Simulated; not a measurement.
# Cs2SnBr6 (Fm-3m): the dielectric response by several routes, part 2 of 2

Aim: the electronic dielectric constant of Cs2SnBr6 (Fm-3m) by perturbation theory, a sum over states and the RPA step of G0W0.

Linear response on LDA, plane waves, PAW. Known limits of the many-body steps: not at the basis limit; no spin-orbit coupling; coarse k mesh.

So far. Step 2 (Response to a homogeneous field): One over ε∞ averages 0.28, near the quarter of exact exchange in PBE0. Step 3 (Independent-particle spectrum): The sum gives ε∞ = 4.19 without local fields.

### Step 3. Independent-particle spectrum (continued)

Level of this step: independent-particle optics on LDA, plane waves, PAW.

The loss function, xx=yy=zz has structure finer than the step of the table below, so its rows give means over 2 eV, whole bins alone (the curve runs from 0 to 25 eV). Peaks (eV: height): 20.3: 2.51, 23.0: 1.50.

Independent particles, no local fields, Gaussian width 0.2 eV. Loss function, xx=yy=zz against photon energy; means over each step:

```
photon energy (eV)  loss function, xx=yy=zz
                 2                   0.0345
                 4                   0.0171
                 6                    0.117
                 8                    0.264
                10                    0.303
                12                    0.418
                14                    0.396
                16                    0.890
                18                     1.71
                20                     2.19
                22                     1.45
                24                     1.02
```

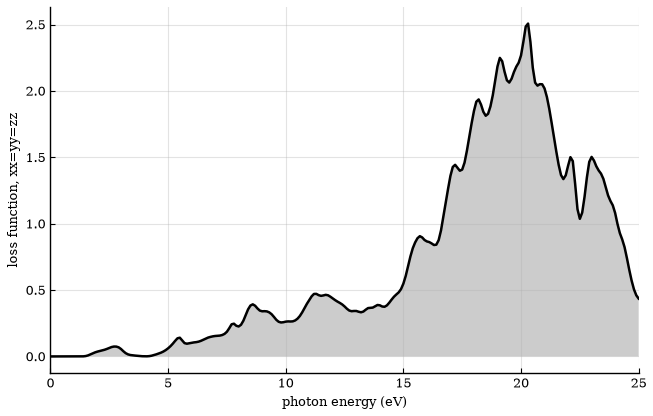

Loss function, xx=yy=zz against photon energy.

### Step 4. RPA screening from the G0W0 run

G0W0 replaces the xc potential by the self-energy, built once from these orbitals. Only a window of levels is corrected, while the sums run over the empty bands that the input names.

This step: G0W0 on LDA, plane waves, PAW.

Input file input.yaml:

```yaml
crystal:
  lattice:
    - [0.0, 5.4931416073, 5.4931416073]
    - [5.4931416073, 0.0, 5.4931416073]
    - [5.4931416073, 5.4931416073, 0.0]
  atoms:
    - { symbol: Cs, position: [0.75, 0.75, 0.75] }
    - { symbol: Cs, position: [0.25, 0.25, 0.25] }
    - { symbol: Sn, position: [0.0, 0.0, 0.0] }
    - { symbol: Br, position: [0.23935161, 0.23935161, 0.76064839] }
    - { symbol: Br, position: [0.76064839, 0.76064839, 0.23935161] }
    - { symbol: Br, position: [0.76064839, 0.23935161, 0.23935161] }
    - { symbol: Br, position: [0.23935161, 0.76064839, 0.23935161] }
    - { symbol: Br, position: [0.23935161, 0.76064839, 0.76064839] }
    - { symbol: Br, position: [0.76064839, 0.23935161, 0.76064839] }
kpoints:
  mp_grid: { grid: [2, 2, 2] }
hamiltonian:
  xc: lda
scf:
  occupations: { method: fixed }
gw:
  n_empty_bands: 989
  ecut_chi: 120.0
  qp_bands: [v3, c3]
  qp_kpoints: band_edges
  screening: { model: contour_deformation }
```

The run is started by

```console
$ dft run input.yaml --threads 3 --pin off --max-ram 92160MiB --backend cuda --events-out ev --progress --plain --runs-dir out --devices 1 --max-vram 13GiB  # rebuilt from the run's record
```

Numbers of over 12 decimals in the logs are rounded to 6 here.

What it wrote:

```text
GPUs: using 1 of 1 available (devices: 1).
[...]
GPU FFT provider: cuFFT
GPU libraries: cuBLAS 13.8.2, cuFFT 12.4.0, cuSOLVER 12.3.4
Crystal: 9 atoms, lattice volume = 331.507 Å³
Basis set: ecut = 420 eV, 6423 PW (Γ)
Bands: 46, of which v1, the nominal top of the filled ones, is band 37 counted from 1 (36 counted from 0)
Symmetry: 48 space group operations
[...]
k-points: 3 of 8
[...]
1    36      1.9979   -19.7646     2.4402   -16.2876  0.7470     0.8972     0.9611  root
[...]
2    37      2.2168   -19.9511     2.5194   -16.3565  0.7494     1.0689     1.1416  root
     2    38      4.5825   -12.8579    -3.2320   -17.0322  0.7728     5.5608     5.5247  root
     2    39      8.0541    -8.5115    -4.2455   -13.7607  0.7764     9.1118     9.0578  root
     2    40      8.0541    -8.5115    -4.2455   -13.7607  0.7764     9.1118     9.0578  root
[key lines of the parts left out:]
SCF converged after 7 iterations
Free energy (F): -33063.386157 eV
Fermi energy:    2.238090 eV
```

Elapsed: 11 s, on 1 × NVIDIA H100 80GB HBM3 (shared by 6 runs) with 3 threads of AMD EPYC 7R13 (Zen 3), shared host; peak memory 2.1 GiB.

This step gave:

* bands summed: 1026
* RPA ε∞ on this mesh (eigenvalues): 3.840, 3.840, 3.840
* plane waves in the screening matrix: 965
* G0W0 gap on the mesh: 3.132 eV
* k of the valence top: 0, 0, 0
* k of the conduction bottom: 0, 0, 0
* starting gap on the mesh: 1.230 eV
* least direct G0W0 gap on the computed points: 3.132 eV

The gap on the mesh goes from 1.23 eV to 3.13 eV, a correction of +1.90 eV. Between the two edge states, bare exchange in place of the xc potential would open the gap by 7.39 eV, and correlation takes back 5.49 eV.

Mean over the mesh in bins of 0.25 1/Å. The static inverse dielectric function, diagonal by length of q+G:

```csv
length of q+G (Å⁻¹),"static inverse dielectric function, diagonal"
0.53,0.371
0.81,0.419
0.96,0.464
1.25,0.532
1.48,0.602
1.73,0.654
1.98,0.712
2.24,0.761
2.54,0.807
2.79,0.837
3.00,0.857
3.27,0.881
3.50,0.898
3.75,0.915
4.01,0.930
4.24,0.941
4.51,0.953
4.74,0.962
4.98,0.969
5.24,0.976
5.47,0.981
```

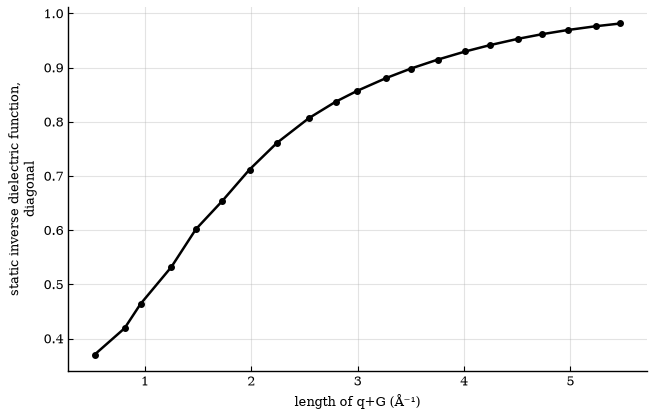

Static inverse dielectric function, diagonal, plotted against length of q+G.

### Step 5. The values together

Times are wall times on 1 × NVIDIA H100 80GB HBM3 (shared by 6 runs) with 3 threads of AMD EPYC 7R13 (Zen 3), shared host, good to a factor of about two.

```
                                          method                           mesh  ε∞, low  middle  high  mean  time
perturbation theory (local fields and xc kernel)  4×4×4 (response on 64 points)     3.52    3.52  3.52  3.52  34 s
               sum over states (no local fields)                          4×4×4     4.19    4.19  4.19  4.19  35 s
           RPA with local fields, on the GW mesh                          2×2×2     3.84    3.84  3.84  3.84  11 s
```

### Step 6. Results

| Item | Value |
| --- | --- |
| perturbation theory (local fields and xc kernel) | 3.52, 3.52, 3.52 |
| sum over states (no local fields) | 4.19, 4.19, 4.19 |
| RPA with local fields, on the GW mesh | 3.84, 3.84, 3.84 |

**Reading.** Mean Born effective charge: Cs1 1.35, Sn3 3.36, Br4 -1.01 e. Distinct peaks of the ε₂, xx=yy=zz stand at 2.6, 5.2, 7.4, 10.4 and 13.2 eV; the one at 7.4 eV is strongest. Distinct peaks of the loss function, xx=yy=zz stand at 20.3 and 23.0 eV; the one at 20.3 eV is strongest. The sum without local fields gives 4.19 in the mean against 3.52 by perturbation theory; local fields lower ε∞ and the xc kernel gives part of it back, though the sum also carries the error of its own mesh. The RPA values on the 2×2×2 mesh average 1.09 times those of perturbation theory (means 3.84 and 3.52). Without the xc kernel RPA should lie a little lower; it lies higher here. Perturbation theory sums its response on a denser mesh of its own, so the coarser sum of the GW run is the likely cause. LDA usually puts the gap too low, which tends to raise ε∞. Ions are clamped, so the lattice part of the static constant is not in these numbers.

[Paths, hosts, dates, memory and timing lines, banners, echoed tables and standing remarks are left out of the program output.]

[Logs are printed without paths, hosts, clocks, repeated set-up lines and the standing remarks that a program may print on its own settings, such as how far it seeks lower states.]

[Runs of the session that timed out or met a known fault of the program may be left out.]

[Cells called generated may have been cut or substituted from an entry of the Crystallography Open Database or the Materials Project.]

[Hosts, paths, dates, database ids (printed as entryN), source tags and the programs' standing remarks are cut or masked in the printed files.]
